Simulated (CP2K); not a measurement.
**NF3 (SMILES FN(F)F): B3LYP/6-31G(d) (spherical functions)**

Aim: the vertical ionisation energy of NF3 at B3LYP/6-31G* (spherical functions), from 2 runs. 

The results are computed with CP2K 2026.2.

**Experimental background.**

NIST CCCBDB quotes, for the gas: dipole moment 0.23 D.

The runs below are set against these values where they give the same quantity.

### 1 The structure to begin with

NF3: 4 atoms, total charge 0, spin state singlet. As SMILES, `FN(F)F`. Geometry: relaxed at PBE0-D4/def2-TZVP.

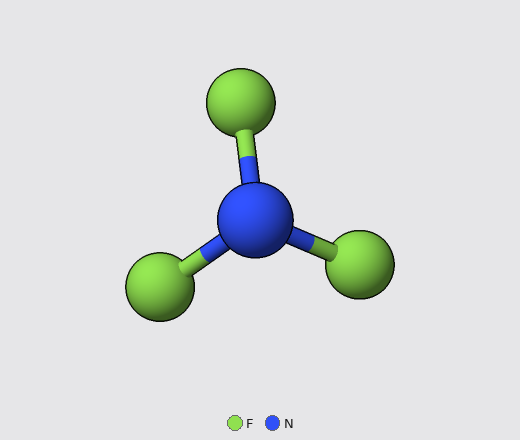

The structure, seen from a chosen angle (fluorine green, nitrogen blue).

### 2 A single-point energy at B3LYP/6-31G(d) (spherical functions)

Input file mol.inp:

```
&GLOBAL
    PROJECT mol
    RUN_TYPE ENERGY
    PRINT_LEVEL MEDIUM
&END GLOBAL

&FORCE_EVAL
    METHOD QUICKSTEP
    &DFT
        BASIS_SET_FILE_NAME ./6_31gs.basis
        POTENTIAL_FILE_NAME POTENTIAL
        CHARGE 0
        MULTIPLICITY 1
        &QS
            METHOD GAPW
            EPS_DEFAULT 1.0E-10
        &END QS
        &MGRID
            CUTOFF 280
            REL_CUTOFF 50
            NGRIDS 4
        &END MGRID
        &POISSON
            PERIODIC NONE
            POISSON_SOLVER MULTIPOLE
        &END POISSON
        &SCF
            SCF_GUESS ATOMIC
            EPS_SCF 1.0E-07
            MAX_SCF 100
            ADDED_MOS 5
            &DIAGONALIZATION
                ALGORITHM STANDARD
            &END DIAGONALIZATION
            &MIXING
                METHOD DIRECT_P_MIXING
                ALPHA 0.4
            &END MIXING
        &END SCF
        &XC
            &XC_FUNCTIONAL
                &HYB_GGA_XC_B3LYP
                &END HYB_GGA_XC_B3LYP
            &END XC_FUNCTIONAL
            &HF
                FRACTION 0.2
                &SCREENING
                    EPS_SCHWARZ 1.0E-10
                    SCREEN_ON_INITIAL_P F
                &END SCREENING
                &INTERACTION_POTENTIAL
                    POTENTIAL_TYPE COULOMB
                &END INTERACTION_POTENTIAL
                &MEMORY
                    MAX_MEMORY 1050
                &END MEMORY
            &END HF
        &END XC
        &PRINT
            &MOMENTS
                PERIODIC F
                REFERENCE COM
                MAX_MOMENT 1
            &END MOMENTS
            &MO ON
                ENERGIES T
                OCCUPATION_NUMBERS T
                NDIGITS 6
                &EACH
                    QS_SCF 0
                &END EACH
                ADD_LAST NUMERIC
            &END MO
            &LOWDIN ON
            &END LOWDIN
            &HIRSHFELD OFF
            &END HIRSHFELD
        &END PRINT
    &END DFT
    &SUBSYS
        &CELL
            ABC [angstrom] 8.3 9.1 8.6
            PERIODIC NONE
        &END CELL
        &COORD
            SCALED T
            F    0.57531867   0.49598132   0.59042849
            N    0.54392229   0.48779560   0.43540756
            F    0.42468133   0.38534066   0.43005988
            F    0.46144398   0.61465934   0.40957151
        &END COORD
        &KIND F
            BASIS_SET 6-31Gs
            POTENTIAL ALL
            LEBEDEV_GRID 194
            RADIAL_GRID 100
        &END KIND
        &KIND N
            BASIS_SET 6-31Gs
            POTENTIAL ALL
            LEBEDEV_GRID 194
            RADIAL_GRID 100
        &END KIND
    &END SUBSYS
&END FORCE_EVAL
```

Launch:

```bash
$ OMP_NUM_THREADS=1 cp2k.psmp -i mol.inp > mol.out 2>&1
```

The log of the run:

```text
CP2K| version string:                                       CP2K version 2026.2
 CP2K| Input file name                                                   mol.inp

 GLOBAL| Basis set file name                                      ./6_31gs.basis
 GLOBAL| Potential file name                                           POTENTIAL
 GLOBAL| Coordinate file name                                      __STD_INPUT__
 GLOBAL| Method name                                                        CP2K
 GLOBAL| Project name                                                        mol
 GLOBAL| Run type                                                         ENERGY
 GLOBAL| FFT library                                                       FFTW3
 GLOBAL| Diagonalization library                                       ScaLAPACK
 GLOBAL| Global print level                                               MEDIUM
 GLOBAL| Total number of message passing processes                             1
 GLOBAL| Number of threads for this process                                    1
 GLOBAL| CPU model name                                                  UNKNOWN

 CELL| Volume [angstrom^3]:                                           649.558000
 CELL| Vector a [angstrom]:       8.300     0.000     0.000   |a| =     8.300000
 CELL| Vector b [angstrom]:       0.000     9.100     0.000   |b| =     9.100000
 CELL| Vector c [angstrom]:       0.000     0.000     8.600   |c| =     8.600000
 CELL| Angle (b,c), alpha [degree]:                                    90.000000
 CELL| Angle (a,c), beta  [degree]:                                    90.000000
 CELL| Angle (a,b), gamma [degree]:                                    90.000000
 CELL| Numerically orthorhombic:                                             YES
 CELL| Periodicity                                                          NONE

 GENERATE|  Preliminary Number of Bonds generated:                             0
 GENERATE|  Achieved consistency in connectivity generation.

 PW_GRID| Information for grid number                                          1
 PW_GRID| Cutoff [a.u.]                                                     38.4
 PW_GRID| spherical cutoff:                                                   NO
 PW_GRID|   Bounds   1              0      49                Points:          50
 PW_GRID|   Bounds   2              0      49                Points:          50
 PW_GRID|   Bounds   3              0      49                Points:          50
 PW_GRID| Volume element (a.u.^3)  0.3507E-01     Volume (a.u.^3)      4383.4347
 PW_GRID| Grid span                                                    HALFSPACE

 DFT| Spin restricted Kohn-Sham (RKS) calculation                            RKS
 DFT| Multiplicity                                                             1
 DFT| Number of spin states                                                    1
 DFT| Charge                                                                   0
 DFT| Self-interaction correction (SIC)                                       NO
 DFT| Cutoffs: density                                              1.000000E-10
 DFT|          gradient                                             1.000000E-10
 DFT|          tau                                                  1.000000E-10
 DFT|          cutoff_smoothing_range                               0.000000E+00
 DFT| XC density smoothing                                                  NONE
 DFT| XC derivatives                                                          PW

 FUNCTIONAL| HYB_GGA_XC_B3LYP:
 FUNCTIONAL| {scale=1.000, spin-unpolarized}

[... 181 lines left out ...]
  Step     Update method      Time    Convergence         Total energy    Change
[... 1 line left out ...]
  Decoupling Energy:                                               0.0000027044
[... 2 lines left out ...]
  Decoupling Energy:                                               0.0000245692
[... 1 line left out ...]
  Decoupling Energy:                                               0.0000032708
[... 1 line left out ...]
  Decoupling Energy:                                               0.0000005244
[... 1 line left out ...]
  Decoupling Energy:                                              -0.0000006773
[... 1 line left out ...]
  Decoupling Energy:                                              -0.0000013164
[... 1 line left out ...]
  Decoupling Energy:                                              -0.0000013178
[... 1 line left out ...]
  Decoupling Energy:                                              -0.0000013184
[... 1 line left out ...]
  Decoupling Energy:                                              -0.0000013165
[... 1 line left out ...]
  Decoupling Energy:                                              -0.0000013174
[... 1 line left out ...]
  Decoupling Energy:                                              -0.0000013173
[... 1 line left out ...]
  Decoupling Energy:                                              -0.0000013173
[... 1 line left out ...]
  Decoupling Energy:                                              -0.0000013173
[... 1 line left out ...]
  Decoupling Energy:                                              -0.0000013173
[... 2 lines left out ...]
  *** SCF run converged in    14 steps ***

  Electronic density on regular grids:        -22.9484647470       11.0515352530
  Core density on regular grids:               34.0000000000        0.0000000000
  Hard and soft densities (Lebedev):          -37.4072019410      -26.3555913176
  Total Rho_soft + Rho1_hard - Rho1_soft      -34.0000753704
  Total charge density (r-space):              -0.0000753704
  Total Rho_soft + Rho0_soft (g-space):        -0.0000755933

  Overlap energy of the core charge distribution:               0.00000000009658
  Self energy of the core charge distribution:               -361.48974579757913
  Core Hamiltonian energy:                                    -21.63217039448823
  Hartree energy:                                              47.82860932003479
  Exchange-correlation energy:                                -10.67528596699458
  Hartree-Fock Exchange energy:                                -7.32546718502173

  GAPW| Exc from hard and soft atomic rho1:                   -20.19058723122953
  GAPW| local Eh = 1 center integrals:                         19.41914158595839

  Total energy:                                              -354.06550566922346

 MO| EIGENVALUES AND OCCUPATION NUMBERS
 MO|
 MO|  Index      Eigenvalue [a.u.]        Eigenvalue [eV]             Occupation
 MO|      1             -24.759543            -673.741421               2.000000
 MO|      2             -24.759461            -673.739191               2.000000
 MO|      3             -24.759447            -673.738809               2.000000
[... 18 lines of this table left out ...]
 MO|     22               0.580680              15.801103               0.000000
 MO| Sum:                                                              34.000000
 MO| E(Fermi):           -0.342133 a.u.         -9.309902 eV
 MO| Band gap:            0.383821 a.u.         10.444302 eV

 !-----------------------------------------------------------------------------!
                     Mulliken Population Analysis

 #  Atom  Element  Kind  Atomic population                           Net charge
       1     F        1          9.234934                             -0.234934
       2     N        2          6.295241                              0.704759
       3     F        1          9.234913                             -0.234913
       4     F        1          9.234912                             -0.234912
 # Total charge                             34.000000                  0.000000

 !-----------------------------------------------------------------------------!

 LOWDIN POPULATION ANALYSIS

 #  Atom  Element  Kind  Atomic population                           Net charge
       1     F        1          9.082760                             -0.082760
       2     N        2          6.751767                              0.248233
       3     F        1          9.082742                             -0.082742
       4     F        1          9.082730                             -0.082730
 # Total charge                             34.000000                  0.000000

 ELECTRIC/MAGNETIC MOMENTS
  Reference Point [Bohr]              7.81645199      8.53836035      7.61460114
  Charges
    Electronic=    -34.00000000    Core=    34.00000000    Total=     0.00000000
  Dipoles are based on the traditional operator.
  Dipole moment [Debye]
    X=  0.2436821E-01 Y= -0.5152728E-02 Z= -0.1872798E-01  Total=      0.0311624

 ENERGY| Total FORCE_EVAL ( QS ) energy [hartree]           -354.065505669223455

 MEMORY| Estimated peak process memory [MiB]                                 455

 -------------------------------------------------------------------------------
 ----                             MULTIGRID INFO                            ----
 -------------------------------------------------------------------------------
 count for grid        1:           3403          cutoff [a.u.]          140.00
 count for grid        2:            358          cutoff [a.u.]           46.67
 count for grid        3:             68          cutoff [a.u.]           15.56
 count for grid        4:              0          cutoff [a.u.]            5.19
 total gridlevel count  :           3829

 -------------------------------------------------------------------------------
 -                                                                             -
 -                                T I M I N G                                  -
 -                                                                             -
 -------------------------------------------------------------------------------
 SUBROUTINE                       CALLS  ASD         SELF TIME        TOTAL TIME
                                MAXIMUM       AVERAGE  MAXIMUM  AVERAGE  MAXIMUM
 CP2K                                 1  1.0    0.011    0.011   12.629   12.629
 qs_energies                          1  2.0    0.000    0.000   12.369   12.369
 scf_env_do_scf                       1  3.0    0.000    0.000   12.257   12.257
 scf_env_do_scf_inner_loop           14  4.0    0.001    0.001   12.257   12.257
 qs_ks_update_qs_env                 14  5.0    0.000    0.000   11.328   11.328
 rebuild_ks_matrix                   14  6.0    0.000    0.000   11.328   11.328
 qs_ks_build_kohn_sham_matrix        14  7.0    0.002    0.002   11.328   11.328
 qs_vxc_create                       14  8.0    0.000    0.000    5.566    5.566
 xc_vxc_pw_create                    14  9.0    0.055    0.055    5.566    5.566
 fft_wrap_pw1pw2                    257 10.3    0.005    0.005    4.403    4.403
 fft_wrap_pw1pw2_140                170 11.7    0.034    0.034    4.266    4.266
 xc_functional_eval                 126 10.1    0.001    0.001    3.946    3.946
 libxc_lda_eval                     126 11.1    3.943    3.943    3.945    3.945
 xc_rho_set_and_dset_create          14 10.0    0.038    0.038    3.813    3.813
 calculate_vxc_atom                  14  8.0    0.278    0.278    2.874    2.874
 -------------------------------------------------------------------------------

 -------------------------------------------------------------------------------
```

Run time: 13 s. Hardware: 1 thread of Arm Neoverse V1, shared host; peak memory 0.44 GiB.

(Continued in part 2 of 2.)
